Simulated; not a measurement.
Single-point calculation of CH$_{4}$OSi$_{2}$

The run: single-point calculation of CH$_{4}$OSi$_{2}$. Method and program: RHF-CCSD(T), frozen core/def2-TZVPP.

The geometry is a minimum found at another level. The geometry comes from this level: PBE0-D4/def2-TZVP.

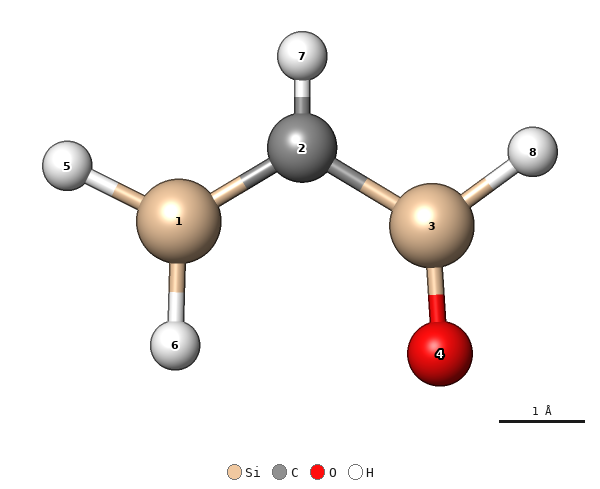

The structure (ball-and-stick view, seen on its broad side; atoms are numbered from 1 in the order of the input). Bond lengths as drawn: C–H 1.09 Å, C–Si 1.71 to 1.80 Å, H–Si 1.47 to 1.49 Å and O–Si 1.52 Å.

## Input file
```yaml
crystal:
  periodic: [false, false, false]
  atoms:
    - {symbol: Si, position_ang: [-0.287796, 1.238125, -0.788427]}
    - {symbol: C, position_ang: [-0.500736, -0.397834, -0.336063]}
    - {symbol: Si, position_ang: [0.544042, -1.061829, 0.970494]}
    - {symbol: O, position_ang: [1.615468, -0.269337, 1.707220]}
    - {symbol: H, position_ang: [-1.091190, 1.887016, -1.849302]}
    - {symbol: H, position_ang: [0.711108, 2.112822, -0.150497]}
    - {symbol: H, position_ang: [-1.246140, -1.019350, -0.823128]}
    - {symbol: H, position_ang: [0.255233, -2.489604, 1.269693]}
basis:
  gaussian: {orbitals: def2-TZVPP}
correlation: {method: ccsd_t}
```

Launch command:
```bash
dft run in.yaml --threads 2 --pin off --events-out ev --progress --plain --max-ram 4352MiB
```

## Log
```
Functional definition: HF
  name "HF"
  cite "Fock, Z. Phys. 61, 126 (1930) doi:10.1007/BF01340294"
  parent pbe
  exchange = exact_x
  correlation = 0
1183 factors; integrals over basis functions are off by at most 1.0e-3 eV
mean field evaluation 1: about -18849.6023 eV, gradient 5.4e1 eV
mean field evaluation 2: about -18849.8181 eV, gradient 5.4e1 eV
mean field evaluation 4: about -18856.0775 eV, gradient 5.5e0 eV
mean field evaluation 8: about -18856.2102 eV, gradient 6.6e-1 eV
mean field evaluation 16: about -18849.6023 eV, gradient 5.4e1 eV
mean field -18856.21218064 eV, -692.9530164388 hartree, gradient 4.5e-6 eV, S^2 0.000000; 0 other end points of the search recorded, 0 dependent functions left out
12 core orbitals not correlated: weight in the atoms' cores, before any rotation towards them, 1.000 or more for the frozen orbitals, at most 0.000 for the correlated occupied ones
reference -18856.21218064 eV, -692.9530164388 hartree; 11, 11 occupied and 179, 179 virtual orbitals, 1183 factors
second order -17.16712193 eV of doubles, -0.00000000 eV of singles
cycle   1  -17.23575600 eV  change   -6.9e-2 eV  update   1.3e-1
cycle   2  -17.75267701 eV  change   -5.2e-1 eV  update   4.7e-2
cycle   3  -17.93269938 eV  change   -1.8e-1 eV  update   2.8e-2
cycle   4  -17.92330567 eV  change    9.4e-3 eV  update   9.3e-3
cycle   5  -17.91845330 eV  change    4.9e-3 eV  update   5.4e-3
cycle   6  -17.92088261 eV  change   -2.4e-3 eV  update   2.2e-3
cycle   7  -17.92128143 eV  change   -4.0e-4 eV  update   1.1e-3
cycle   8  -17.92094105 eV  change    3.4e-4 eV  update   3.3e-4
cycle   9  -17.92104495 eV  change   -1.0e-4 eV  update   1.3e-4
cycle  10  -17.92116119 eV  change   -1.2e-4 eV  update   5.0e-5
cycle  11  -17.92107906 eV  change    8.2e-5 eV  update   2.1e-5
cycle  12  -17.92108625 eV  change   -7.2e-6 eV  update   9.2e-6
```

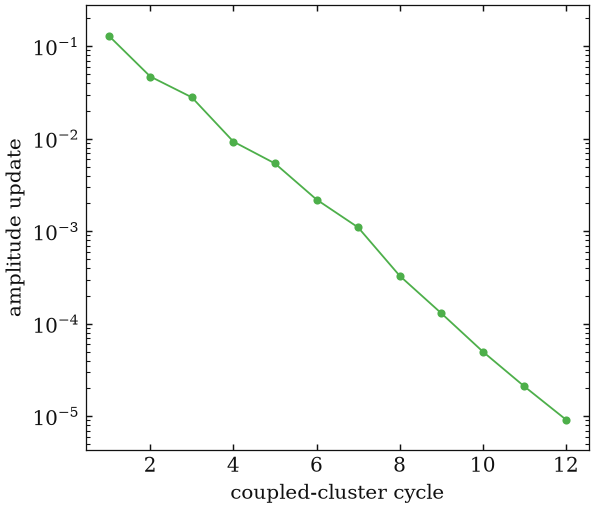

Convergence of the coupled-cluster equations: amplitude update against the coupled-cluster cycle. The residual falls at every step.

```
perturbative correction -0.84593271 eV, -0.0310874537 hartree
Total energy: -18874.97919960 eV, -693.6426916650 hartree
```

## Key numbers

- outcome: converged
- total energy: −18874.9792 eV
- mean-field energy: −18856.2122 eV
- CCSD correlation: −17.9211 eV
- (T) correction: −0.8459 eV
- T1 diagnostic: 0.020
- SCF solution under orbital rotations: stable
- hardware: 2 threads of Arm Neoverse V2, 95 GiB of memory available, shared host
- wall time: 63 s (CPU time 2.1 min)
- peak memory: 2.4 GiB
